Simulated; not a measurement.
# SiAs+ (singlet): correlated methods under varied settings at distance Si1–As2 = 2.095 Å

Aim: run SiAs+ (singlet) at one geometry under a spread of methods and options, and see what each costs and gives.

Computed with an electronic-structure code, Gaussian basis. Level: the settings change from run to run.

26 further runs of the same task are left out: 3 for a known fault of the program, 19 that didn't finish, 4 set aside as unsound or not needed.

## 1. What is computed

The geometry derives from a PBE0/def2-TZVP stationary point (not a proven minimum). One bond is set to the value named and the two fragments are kept rigid. No spin-orbit coupling is included. The filled d shell of As may be among the frozen orbitals whatever the setting's name suggests; the logs give the count.

2 atoms, charge 1, spin multiplicity 1.

Atoms are counted from 1 here; the program's logs count them from 0.

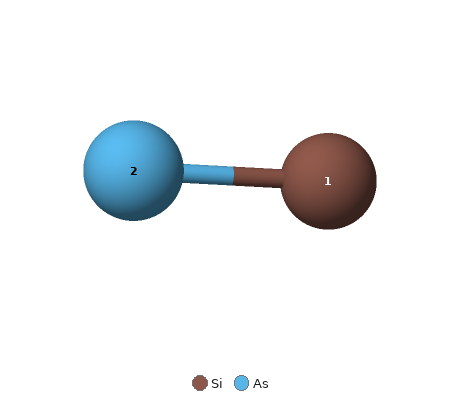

The structure; silicon brown, arsenic blue; atoms are numbered from 1 in the order of the file.

## 2. CCSD(T)/cc-pVDZ

in.yaml

```yaml
crystal:
  periodic: [false, false, false]
  atoms:
    - {symbol: Si, position_ang: [0.000000, 0.000000, 0.000000]}
    - {symbol: As, position_ang: [0.000000, 0.000000, 2.095000]}
basis:
  gaussian: {orbitals: cc-pVDZ}
total_charge: 1
magnetization: {spin_polarized: true, initial_magnetization: 0}
hamiltonian: {xc: {name: r2SCAN}}
correlation: {method: ccsd_t, electrons: outside_noble_gas}
scf: {lower_state_search: off}
output: {forces: true}
```

The run is started by

```bash
$ dft run in.yaml --threads 1 --pin off --events-out ev --progress --plain --max-ram 2393MiB
```

Log:

```text
Functional definition: r2SCAN
  name "r2SCAN"
  cite "Furness, Kaplan, Ning, Perdew & Sun, J. Phys. Chem. Lett. 11, 8208 (2020) doi:10.1021/acs.jpclett.0c02405"
  cite "Furness, Kaplan, Ning, Perdew & Sun, J. Phys. Chem. Lett. 11, 9248 (2020) doi:10.1021/acs.jpclett.0c03077"
  parent r2scan
  parameter k0 = 0.174
  parameter k1 = 0.065
  parameter a1 = 4.9479
  exchange = r2scan_x(k0 = k0, k1 = k1, a1 = a1)
  correlation = r2scan_c
these checks for a lower state are left out or cut short: starts, cluster_reference, orbital_swaps, neighbouring_geometries, increment
514 factors; integrals over basis functions are off by at most 8.1e-4 eV
mean field evaluation 1: about -68699.6021 eV, gradient 2.3e1 eV
mean field evaluation 2: about -68699.6002 eV, gradient 2.3e1 eV
mean field evaluation 4: about -68703.8151 eV, gradient 9.7e0 eV
mean field evaluation 8: about -68704.5295 eV, gradient 3.3e0 eV
mean field evaluation 16: about -68705.0592 eV, gradient 1.5e0 eV
mean field evaluation 32: about -68705.8558 eV, gradient 4.4e-5 eV
mean field -68705.85584488 eV, -2524.8936317976 hartree, gradient 1.1e-6 eV, S^2 1.024886; 0 other end points of the search recorded, 0 dependent functions left out
19 core orbitals not correlated: weight in the atoms' cores, before any rotation towards them, 0.999 or more for the frozen orbitals, at most 0.000 for the correlated occupied ones
reference -68646.80970060 eV, -2522.7237260182 hartree; 4, 4 occupied and 22, 22 virtual orbitals, 514 factors
second order -3.96205950 eV of doubles, -0.18539039 eV of singles
cycle   1  -4.36976467 eV  change   -2.3e-1 eV  update   8.3e-2
cycle   2  -4.55726779 eV  change   -1.9e-1 eV  update   3.1e-2
cycle   3  -4.62149901 eV  change   -6.4e-2 eV  update   1.8e-2
cycle   4  -4.62600573 eV  change   -4.5e-3 eV  update   9.1e-3
cycle   5  -4.63137396 eV  change   -5.4e-3 eV  update   6.3e-3
cycle   6  -4.63451413 eV  change   -3.1e-3 eV  update   4.1e-3
cycle   7  -4.63701556 eV  change   -2.5e-3 eV  update   2.0e-3
cycle   8  -4.63722739 eV  change   -2.1e-4 eV  update   8.4e-4
cycle   9  -4.63726228 eV  change   -3.5e-5 eV  update   4.2e-4
cycle  10  -4.63735502 eV  change   -9.3e-5 eV  update   2.2e-4
cycle  11  -4.63735816 eV  change   -3.1e-6 eV  update   1.1e-4
cycle  12  -4.63737021 eV  change   -1.2e-5 eV  update   5.4e-5
cycle  13  -4.63733572 eV  change    3.4e-5 eV  update   2.7e-5
cycle  14  -4.63733497 eV  change    7.4e-7 eV  update   1.2e-5
cycle  15  -4.63734118 eV  change   -6.2e-6 eV  update   5.6e-6
cycle  16  -4.63734036 eV  change    8.2e-7 eV  update   2.4e-6
cycle  17  -4.63734124 eV  change   -8.8e-7 eV  update   1.2e-6
cycle  18  -4.63734048 eV  change    7.6e-7 eV  update   6.3e-7
cycle  19  -4.63734064 eV  change   -1.6e-7 eV  update   3.3e-7
cycle  20  -4.63734062 eV  change    2.2e-8 eV  update   2.0e-7
cycle  21  -4.63734046 eV  change    1.6e-7 eV  update   1.4e-7
cycle  22  -4.63734043 eV  change    2.9e-8 eV  update   1.0e-7
cycle  23  -4.63734035 eV  change    7.8e-8 eV  update   6.4e-8
perturbative correction -0.29145379 eV, -0.0107107294 hartree
the calculation of the forces begins
Total energy: -68651.73849474 eV, -2522.9048558622 hartree
Atom 0 at     0.000000     0.000000     0.000000 Å, force    -0.000000    -0.000000    -2.768986 eV/Å
Atom 1 at     0.000000     0.000000     2.095000 Å, force    -0.000000     0.000000     2.768986 eV/Å
Dipole moment:    -0.000000    -0.000000    -0.607176 e Å
Checks for a lower state left out: starts, cluster_reference, orbital_swaps, neighbouring_geometries, increment
```

It took 9 s on 1 thread of Arm Neoverse V2, shared host.

From the report: ⟨S²⟩ of the determinant 1.025 (pure singlet: 0.00); correlation -4.9288 eV; T1 0.014; largest double amplitude 0.13. The determinant is far from a pure spin state, so its energy mixes those of several spin states (harmless only where they are near-degenerate, as at dissociation). The orbitals are Kohn-Sham ones, so correlation energy and T1 don't compare with those on Hartree-Fock orbitals.

## 3. MP2 on UHF/STO-3G

in.yaml

```yaml
crystal:
  periodic: [false, false, false]
  atoms:
    - {symbol: Si, position_ang: [0.000000, 0.000000, 0.000000]}
    - {symbol: As, position_ang: [0.000000, 0.000000, 2.095000]}
basis:
  gaussian: {orbitals: STO-3G, fitting: {mean_field: def2-universal-jkfit}}
total_charge: 1
magnetization: {spin_polarized: true, initial_magnetization: 0}
correlation: {method: mp2, electrons: all}
scf: {lower_state_search: off}
```

Same command.

Log:

```text
Functional definition: HF
  name "HF"
  cite "Fock, Z. Phys. 61, 126 (1930) doi:10.1007/BF01340294"
  parent pbe
  exchange = exact_x
  correlation = 0
these checks for a lower state are left out or cut short: stability, starts, cluster_reference, orbital_swaps, neighbouring_geometries, increment
394 factors; integrals over basis functions are off by at most 1.7e-2 eV
mean field evaluation 1: about -67873.8459 eV, gradient 2.2e1 eV
mean field evaluation 2: about -67864.2823 eV, gradient 4.2e1 eV
mean field evaluation 4: about -67879.1633 eV, gradient 3.0e-1 eV
mean field evaluation 8: about -67879.1646 eV, gradient 1.2e-6 eV
mean field -67879.16464301 eV, -2494.5132904802 hartree, gradient 1.2e-6 eV, S^2 0.000000; 0 other end points of the search recorded, 0 dependent functions left out
reference -67879.16464301 eV, -2494.5132904802 hartree; 23, 23 occupied and 4, 4 virtual orbitals, 394 factors
second order -3.86450254 eV of doubles, -0.00000000 eV of singles
Total energy: -67883.02914555 eV, -2494.6553083292 hartree
Checks for a lower state left out: stability, starts, cluster_reference, orbital_swaps, neighbouring_geometries, increment
```

Run time: 0.12 s. Hardware: 1 thread of Arm Neoverse V2, shared host.

From the report: ⟨S²⟩ of the determinant 0.000 (pure singlet: 0.00).

## 4. MRCISD+Q(6,3)/cc-pVDZ

in.yaml

```yaml
crystal:
  periodic: [false, false, false]
  atoms:
    - {symbol: Si, position_ang: [0.000000, 0.000000, 0.000000]}
    - {symbol: As, position_ang: [0.000000, 0.000000, 2.095000]}
basis:
  gaussian: {orbitals: cc-pVDZ}
total_charge: 1
hamiltonian: {pseudopotentials: {relativity: scalar}}
correlation: {method: fic_mrcisd_q, electrons: outside_noble_gas, active_space: {window: {electrons: 6, orbitals: 3}}}
```

The command is unchanged.

Log:

```text
Functional definition: HF
  name "HF"
  cite "Fock, Z. Phys. 61, 126 (1930) doi:10.1007/BF01340294"
  parent pbe
  exchange = exact_x
  correlation = 0
515 factors; integrals over basis functions are off by at most 8.1e-4 eV
mean field evaluation 1: about -69186.1559 eV, gradient 1.9e1 eV
mean field evaluation 2: about -69186.1587 eV, gradient 1.9e1 eV
mean field evaluation 4: about -69187.9636 eV, gradient 1.6e0 eV
mean field evaluation 8: about -69187.9834 eV, gradient 6.7e-2 eV
mean field evaluation 16: about -69189.2170 eV, gradient 3.1e0 eV
mean field evaluation 32: about -69188.4391 eV, gradient 1.2e1 eV
mean field evaluation 64: about -69189.2838 eV, gradient 1.4e-1 eV
mean field -69189.28441821 eV, -2542.6593041879 hartree, gradient 1.3e-6 eV, S^2 0.000000; 9 other end points of the search recorded, 0 dependent functions left out; unrestricted orbitals would lower it
reference -69189.28441821 eV, -2542.6593041879 hartree; 23, 23 occupied and 22, 22 virtual orbitals, 515 factors
state -69189.28441821 eV, -2542.6593041879 hartree
contracted CI cycle   1: correlation 0.00000000 eV, 0.0000000000 hartree, residual 1.30e1 eV
contracted CI cycle   2: correlation -3.97744859 eV, -0.1461685398 hartree, residual 2.54e0 eV
contracted CI cycle   3: correlation -4.18765400 eV, -0.1538934461 hartree, residual 8.62e-1 eV
contracted CI cycle   4: correlation -4.21279938 eV, -0.1548175216 hartree, residual 3.58e-1 eV
contracted CI cycle   5: correlation -4.21880448 eV, -0.1550382052 hartree, residual 2.17e-1 eV
contracted CI cycle   6: correlation -4.22135477 eV, -0.1551319264 hartree, residual 1.44e-1 eV
contracted CI cycle   7: correlation -4.22238306 eV, -0.1551697154 hartree, residual 8.49e-2 eV
contracted CI cycle   8: correlation -4.22264347 eV, -0.1551792855 hartree, residual 3.44e-2 eV
contracted CI cycle   9: correlation -4.22268194 eV, -0.1551806992 hartree, residual 1.41e-2 eV
contracted CI cycle  10: correlation -4.22268903 eV, -0.1551809597 hartree, residual 7.09e-3 eV
contracted CI cycle  11: correlation -4.22269105 eV, -0.1551810338 hartree, residual 4.19e-3 eV
contracted CI cycle  12: correlation -4.22269190 eV, -0.1551810651 hartree, residual 2.85e-3 eV
contracted CI cycle  13: correlation -4.22269226 eV, -0.1551810783 hartree, residual 1.59e-3 eV
contracted CI cycle  14: correlation -4.22269234 eV, -0.1551810814 hartree, residual 6.19e-4 eV
state -69189.28441821 eV, -2542.6593041879 hartree; corrected -69194.09149396 eV, -2542.8359609634 hartree
WARN: 3 active orbitals are nearly empty or full. The corrections depend on them more than the energy does, and are more stable in an active space without them
Total energy: -69194.09149396 eV, -2542.8359609634 hartree
Relativity: scalar
```

Run time: 2.3 s. Hardware: 1 thread of Arm Neoverse V2, shared host.

From the report: 1 determinant; active occupations 2.00, 2.00, 2.00. The report marks this result as in doubt.

(Part 1 of 2 ends here.)
